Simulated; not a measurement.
# TaSe2: single-point calculation (part 1 of 2)

TaSe2 (12 atoms in the cell), computed with DFT PBE+D3(BJ), scalar-relativistic, plane waves, PAW, spin-polarised.

The structure derives from a Materials Project entry.

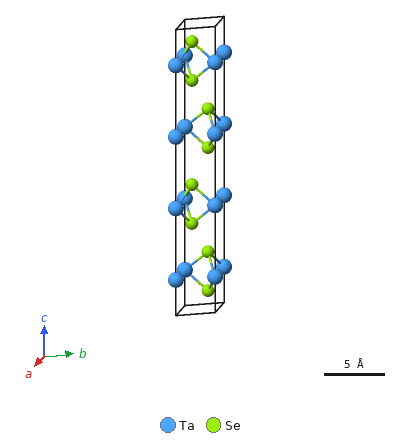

The input geometry (ball-and-stick view of the cell of the calculation, seen slightly off an axis). Near neighbours in the crystal (not all of them lie inside the picture): Ta has 6 Se at 2.59 Å; Se has 3 Ta at 2.59 Å.

### Input
```yaml
crystal:
  lattice:
    - [3.4233259537, 0.0, 0.0]
    - [-1.7116629769, 2.9646872413, 0.0]
    - [0.0, 0.0, 24.6647144341]
  atoms:
    - { symbol: Ta, position: [0.0, 0.0, 0.125], spin: 1.0 }
    - { symbol: Ta, position: [0.0, 0.0, 0.375], spin: 1.0 }
    - { symbol: Se, position: [0.3333333333, 0.6666666667, 0.1930841268] }
    - { symbol: Se, position: [0.6666666667, 0.3333333333, 0.4430841268] }
    - { symbol: Se, position: [0.6666666667, 0.3333333333, 0.3069158732] }
    - { symbol: Se, position: [0.3333333333, 0.6666666667, 0.0569158732] }
    - { symbol: Ta, position: [0.0, 0.0, 0.625], spin: 1.0 }
    - { symbol: Ta, position: [0.0, 0.0, 0.875], spin: 1.0 }
    - { symbol: Se, position: [0.3333333333, 0.6666666667, 0.6930841268] }
    - { symbol: Se, position: [0.6666666667, 0.3333333333, 0.9430841268] }
    - { symbol: Se, position: [0.6666666667, 0.3333333333, 0.8069158732] }
    - { symbol: Se, position: [0.3333333333, 0.6666666667, 0.5569158732] }
basis:
  ecutwfc: 420
  ecutrho_ratio: 4
kpoints:
  mp_grid: { grid: [8, 8, 1] }
hamiltonian:
  xc: pbe
  dispersion: d3bj
scf:
  occupations: { method: gaussian, width: 0.05 }
  lower_state_search: "off"
output:
  forces: true
  stress: true
  eigenvalues: true
  populations: true
magnetization:
  spin_polarized: true
```

Machine: 4 threads of AMD EPYC (Zen 3), 189 GiB of memory available, shared host.

Command:
```bash
dft run input.yaml --threads 4 --pin off --max-ram 10240MiB --backend cpu --events-out ev --progress --plain --runs-dir out
```

### Log
```
Engine: dft, x86_64-unknown-linux-gnu
Pseudopotentials: kind: paw
Pseudopotential: Ta, paw, valence charge 13, recommended cutoff 420 eV (normal), Ta.paw
Pseudopotential: Se, paw, valence charge 16, recommended cutoff 420 eV (normal), Se.paw
Functional definition: PBE
  parameter kappa = 0.804
  parameter beta = 0.06672455060314922
  exchange = pbe_x(kappa = kappa, mu = beta*pi^2/3)
  correlation = pbe_c(beta = beta)
Crystal: 12 atoms, lattice volume = 250.324 Å³
Basis set: ecut = 420 eV, 4871 PW (Γ), exchange–correlation on 48×48×360 points (8 copies of the dense FFT grid, shifted against one another)
Bands: 111, of which v1, the nominal top of the filled ones, is band 90 counted from 1 (89 counted from 0)
Symmetry: 48 space group operations
Space group: P63/mmc (ITA 194), of the structure as read, at distance tolerance 6.3e-5 Å
Magnetic group: BNS 194.263 (UNI 1493), of the structure as read, at distance tolerance 6.3e-5 Å
k-points: 10 of 64
Non-local potential: Ta, projectors of the file, l = 0: 3, l = 1: 2, l = 2: 2, l = 3: 1
Non-local potential: Se, projectors of the file, l = 0: 2, l = 1: 2, l = 2: 3, l = 3: 1
PAW form: soft (Blöchl's): semilocal exchange-correlation on the pseudo side does not see the compensation charge
PAW one-centre angular grid: Ta, 590 points (default); XC on 64 Gauss nodes
PAW one-centre angular grid: Se, 590 points (default); XC on 64 Gauss nodes
Initial density: superposition of atomic densities (chi_scale 0.1, normalization cell, long waves kept (reshape's long-wave potential 0.07 eV rms))
Starting moments: Σ|m| = 4 μB on 4 of 12 sites
Initial wavefunctions: pseudopotential atomic-orbital guess
Functional: x = pbe(κ = 0.804, μ = 0.2195149727645171), c = pbe(β = 0.06672455060314922)
SCF iter   1: F=—  HF=-83504.819081 eV  |F-HF|=—  |Δ(HF+E_count)|=         —  Δρ=4.90e-2 (↑3.00e-2 ↓4.90e-2)  dr2=5.78e1  dr2_m=8.85e-1  M=1.472 μB ∫|m|=1.584 μB  β_m=0.30  ethr=3.10e-3  ⟨swp⟩=6.0  Hψ=8625  notcnv=0  defer=13
preconditioner: auto → Kerker (q_TF=auto, 2.582 Å⁻¹)  [metal: Δε(μ)=0.029 eV  Ē_g=8.468 eV  σ=0.050 eV  W_gap=0.32  n_scr=86 (ndim 8)  ℏωp=19.4 eV  f_vac=0.006  D(μ)=7.21/eV (n_scr^D=58)]
spin=Collinear: Kerker preconditioning applied to the charge; magnetization (m = ρ↑ − ρ↓) channel mixes plain (no charge-response kernel on spin).
SCF iter   2: F=—  HF=-83500.450302 eV  |F-HF|=—  |Δ(HF+E_count)|=    4.37e0  Δρ=3.06e-2 (↑2.11e-2 ↓3.06e-2)  dr2=2.21e1  dr2_m=4.91e-1  M=1.265 μB ∫|m|=1.377 μB  β_m=0.30  ethr=3.10e-3  ⟨swp⟩=2.2  Hψ=2872  notcnv=0  defer=267
preconditioner: auto → Resta (q_TF=auto, 2.582 Å⁻¹)  ε∞=6.0  [insulator: Δε(μ)=0.066 eV  Ē_g=8.679 eV  σ=0.050 eV  W_gap=0.63  n_scr=86 (ndim 8)  ℏωp=19.4 eV  f_vac=0.004  D(μ)=3.82/eV (n_scr^D=12)  ε∞_Penn≈6.0]
spin=Collinear: Resta preconditioning applied to the charge; magnetization (m = ρ↑ − ρ↓) channel mixes plain (no charge-response kernel on spin).
SCF iter   3: F=—  HF=-83497.368131 eV  |F-HF|=—  |Δ(HF+E_count)|=    3.08e0  Δρ=1.59e-2 (↑1.59e-2 ↓1.42e-2)  dr2=2.71e0  dr2_m=2.62e-1  M=1.266 μB ∫|m|=1.351 μB  β_m=0.30  ethr=3.10e-3  ⟨swp⟩=2.9  Hψ=2833  notcnv=0  defer=266
SCF iter   4: F=—  HF=-83496.685678 eV  |F-HF|=—  |Δ(HF+E_count)|=   6.82e-1  Δρ=1.15e-2 (↑1.15e-2 ↓7.31e-3)  dr2=5.17e-1  dr2_m=1.41e-1  M=1.166 μB ∫|m|=1.259 μB  β_m=0.30  ethr=1.51e-3  ⟨swp⟩=2.3  Hψ=3181  notcnv=0  defer=265
SCF iter   5: F=—  HF=-83496.646246 eV  |F-HF|=—  |Δ(HF+E_count)|=   3.94e-2  Δρ=6.16e-3 (↑6.16e-3 ↓6.02e-3)  dr2=5.28e-2  dr2_m=7.42e-2  M=1.126 μB ∫|m|=1.203 μB  β_m=0.30  ethr=2.87e-4  ⟨swp⟩=2.5  Hψ=2578  notcnv=0  defer=265
SCF iter   6: F=—  HF=-83496.666474 eV  |F-HF|=—  |Δ(HF+E_count)|=   2.02e-2  Δρ=5.44e-3 (↑3.43e-3 ↓5.44e-3)  dr2=6.42e-2  dr2_m=4.03e-2  M=1.082 μB ∫|m|=1.144 μB  β_m=0.30  ethr=2.93e-5  ⟨swp⟩=2.2  Hψ=3862  notcnv=0  defer=263
SCF iter   7: F=—  HF=-83496.667810 eV  |F-HF|=—  |Δ(HF+E_count)|=   1.34e-3  Δρ=3.31e-3 (↑3.31e-3 ↓3.22e-3)  dr2=1.65e-3  dr2_m=2.38e-2  M=0.999 μB ∫|m|=1.059 μB  β_m=0.30  ethr=2.93e-5  ⟨swp⟩=2.0  Hψ=2501  notcnv=0  defer=263
Mixer restart at iter 7: flushing history
spin-set hold released at iteration 7 (site moments contracting): the magnetisation degrees of freedom join the quasi-Newton model from the next iteration; the mixer history was flushed
SCF iter   8: F=—  HF=-83496.670946 eV  |F-HF|=—  |Δ(HF+E_count)|=   3.14e-3  Δρ=2.54e-3 (↑2.48e-3 ↓2.54e-3)  dr2=9.69e-4  dr2_m=1.41e-2  M=0.939 μB ∫|m|=0.994 μB  β_m=0.65  ethr=9.18e-7  ⟨swp⟩=2.0  Hψ=3705  notcnv=0  defer=263
SCF iter   9: F=—  HF=-83496.680677 eV  |F-HF|=—  |Δ(HF+E_count)|=   9.73e-3  Δρ=1.00e-3 (↑1.00e-3 ↓7.05e-4)  dr2=1.86e-3  dr2_m=1.58e-3  M=0.704 μB ∫|m|=0.743 μB  β_m=0.67  ethr=5.38e-7  ⟨swp⟩=2.5  Hψ=3855  notcnv=0  defer=263
SCF iter  10: F=—  HF=-83496.683048 eV  |F-HF|=—  |Δ(HF+E_count)|=   2.37e-3  Δρ=6.33e-4 (↑5.26e-4 ↓6.33e-4)  dr2=1.95e-4  dr2_m=7.59e-4  M=0.576 μB ∫|m|=0.606 μB  β_m=0.84  ethr=5.38e-7  ⟨swp⟩=2.0  Hψ=3763  notcnv=0  defer=263
SCF iter  11: F=—  HF=-83496.686046 eV  |F-HF|=—  |Δ(HF+E_count)|=   3.00e-3  Δρ=4.08e-4 (↑3.79e-4 ↓4.08e-4)  dr2=4.37e-5  dr2_m=3.46e-4  M=0.402 μB ∫|m|=0.422 μB  β_m=0.65  ethr=1.08e-7  ⟨swp⟩=2.9  Hψ=4120  notcnv=0  defer=263
SCF iter  12: F=—  HF=-83496.688399 eV  |F-HF|=—  |Δ(HF+E_count)|=   2.35e-3  Δρ=1.24e-4 (↑1.24e-4 ↓1.21e-4)  dr2=1.56e-5  dr2_m=3.18e-5  M=0.147 μB ∫|m|=0.153 μB  β_m=0.96  ethr=2.43e-8  ⟨swp⟩=3.0  Hψ=4893  notcnv=0  defer=263
SCF iter  13: F=—  HF=-83496.688729 eV  |F-HF|=—  |Δ(HF+E_count)|=   3.30e-4  Δρ=6.59e-5 (↑6.59e-5 ↓6.21e-5)  dr2=3.04e-6  dr2_m=8.94e-6  M=0.069 μB ∫|m|=0.071 μB  β_m=0.98  ethr=8.68e-9  ⟨swp⟩=3.0  Hψ=4293  notcnv=0  defer=263
SCF iter  14: F=—  HF=-83496.688810 eV  |F-HF|=—  |Δ(HF+E_count)|=   8.11e-5  Δρ=2.50e-5 (↑1.10e-5 ↓2.50e-5)  dr2=2.85e-6  dr2_m=3.44e-7  M=0.004 μB ∫|m|=0.004 μB  β_m=0.99  ethr=1.69e-9  ⟨swp⟩=3.0  Hψ=4562  notcnv=0  defer=263
SCF iter  15: F=—  HF=-83496.688812 eV  |F-HF|=—  |Δ(HF+E_count)|=   2.32e-6  Δρ=1.13e-5 (↑8.74e-6 ↓1.13e-5)  dr2=1.07e-6  dr2_m=1.34e-8  M=-0.001 μB ∫|m|=0.001 μB  β_m=0.90  ethr=1.58e-9  ⟨swp⟩=2.1  Hψ=3259  notcnv=0  defer=263
iter 16 did not close the SCF: its close was put off for a magnetic moment that had not settled (scf_convergence_deferred on its scf_iter line)
SCF iter  16: F=-83496.688812 eV  HF=-83496.688812 eV  |F-HF|=3.72e-8  |Δ(HF+E_count)|=   2.18e-7  Δρ=3.26e-6 (↑2.64e-6 ↓3.26e-6)  dr2=7.54e-8  dr2_m=3.12e-9  M=-0.001 μB ∫|m|=0.001 μB  β_m=0.95  ethr=5.56e-11  ⟨swp⟩=9.6  Hψ=9626  notcnv=0
iter 17 did not close the SCF: its close was put off for a magnetic moment that had not settled (scf_convergence_deferred on its scf_iter line)
SCF iter  17: F=-83496.688812 eV  HF=-83496.688812 eV  |F-HF|=2.36e-9  |Δ(HF+E_count)|=   4.86e-9  Δρ=1.05e-6 (↑6.31e-7 ↓1.05e-6)  dr2=6.34e-9  dr2_m=4.54e-10  M=-0.000 μB ∫|m|=0.000 μB  β_m=0.97  ethr=4.19e-11  ⟨swp⟩=2.0  Hψ=5901  notcnv=0
SCF iter  18: F=-83496.688812 eV  HF=-83496.688812 eV  |F-HF|=5.82e-11  |Δ(HF+E_count)|=   1.67e-9  Δρ=9.93e-8 (↑7.35e-8 ↓9.93e-8)  dr2=5.14e-11  dr2_m=9.86e-12  M=-0.000 μB ∫|m|=0.000 μB  ethr=3.52e-12  ⟨swp⟩=1.0  Hψ=5235  notcnv=0
WARN: the starting moments were not kept: the SCF closed with an absolute magnetisation of 1.5e-5 μB, where they sum to 4 μB in size (4 sites). That is at most 0.1 of that sum. Measured as dr2_m measures the in/out step, that magnetisation stands 6.8e-12 eV from none, at or under the dr2_threshold of 1.0e-7 eV: it is no larger than a step whose dr2_m would equal this threshold. The system may hold no moment; this SCF shows only that its start led to no more than that. To try another start: raise the starting moments (crystal.atoms[].spin, magnetization.per_species, magnetization.initial_magnetization, or on a non-collinear deck that types none of these the spinor_matrix: blocks that start its atoms; where the total moment is fixed, keep their sum and leave initial_magnetization as it is; typed ones take the place of any that the run laid by itself, positive ones on a crystal's lanthanoids without a Hubbard term where scf.initial_density.shell_occupations: [] is typed) or, if the notice of its spin-set hold's release reads "site moments contracting" or "site moments show no strong build", lengthen the hold (scf.mixing.spin_hold: { on: { confirm: 4 } }). Each may lead to a state that holds a moment. A second SCF, from the converged charge density, with the starting moments and any scf.initial_density.shell_occupations laid on it anew, would have followed, and was not run: the deck does not ask for one (magnetization.retry_lost_moments is false, the default). To let it run, set magnetization.retry_lost_moments: true and run the deck again, where that key's refused combinations let it; where memory then withholds it, that run's warning says so.
SCF 1 converged in 18 iterations: F = -83496.688812 eV  dr2 = 5.14e-11
  greatest PAW one-centre occupation: 1.000 electrons in one spin orbital (limit 2), on the Se atom at site 11 (counted from 0), in its partial waves of l = 2
```

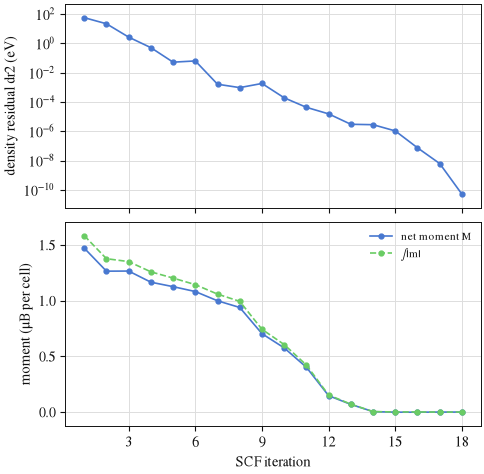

Convergence of the self-consistent field: density residual dr2 and magnetic moment against the SCF iteration. The residual falls almost steadily, with no more than small rises. The net moment goes from 1.5 to 0.0 μB per cell, and ∫|m| falls to zero.

```
SCF converged after 18 iterations
Magnetization: -0.0000 μB (90.0000 up, 90.0000 down)
Absolute magnetization: 0.0000 μB (∫|ρ↑−ρ↓|, with the PAW one-centre terms)
Spin contamination: 0.0000 ħ² per cell (⟨S²⟩ above its minimum at these occupations)
Per-site moments (μB) at R_I (Å): [(-1.2039697634393932e-6, 1.0698275747597186), (-1.2039697635229075e-6, 1.0698275747597183), (-2.0866624155576163e-7, 1.0698275747597188), (-2.0866624142387863e-7, 1.0698275747597186), (-2.086662416252072e-7, 1.0698275747597183), (-2.0866624156880179e-7, 1.0698275747597186), (-1.2039697634613337e-6, 1.0698275747597181), (-1.2039697635142872e-6, 1.0698275747597181), (-2.0866624152101994e-7, 1.0698275747597181), (-2.0866624151671199e-7, 1.0698275747597192), (-2.0866624157701006e-7, 1.0698275747597181), (-2.086662415928456e-7, 1.0698275747597186)]
Free energy (F): -83496.688812 eV
Harris-Foulkes:  -83496.688812 eV  (|F-HF|=5.82e-11)
Internal energy: -83496.675455 eV  (E = F + TS)
E sigma→0 (E₀):  -83496.682134 eV
Entropy (-TS):   -0.013357 eV (-1.113 meV/atom)
Fermi energy:    12.104264 eV
--- Per-component energies (eV) ---
  E_band       = -3334.568119
  E_kinetic    = 2420.486225
  E_local      = -21108.372855  (includes V_loc(G=0)·N_el)
  E_nonlocal   = -4708.407888
  E_hartree    = 10185.546670
  E_xc         = -1713.117194
  E_vxc        = -1609.290543  (∫ρ·V_xc dr)
  E_paw        = -48876.533586  (= ΣΔE_a)
  E_vpaw       = 1299.927215  (= ΣTr[D̂ρ^β])
  E_aug_tail   = -0.003998  (compensation charges beyond the density's cutoff)
  E_ewald      = -19690.667289
  E_disp       = -5.605540  (pairwise vdW)
  E_smearing   = -0.013357  (= −TS)
  E_closure    = 0.000000  (closes the sum)
  Σ components = -83496.688812   (vs F -83496.688812, Δ=0.00e0)
```

Cost: the PBE+D3(BJ) single point behind this (12 atoms in its input) took 33 s of wall time on 4 threads of AMD EPYC (Zen 3). The machine was shared, so the time is rough. The program was a development build.
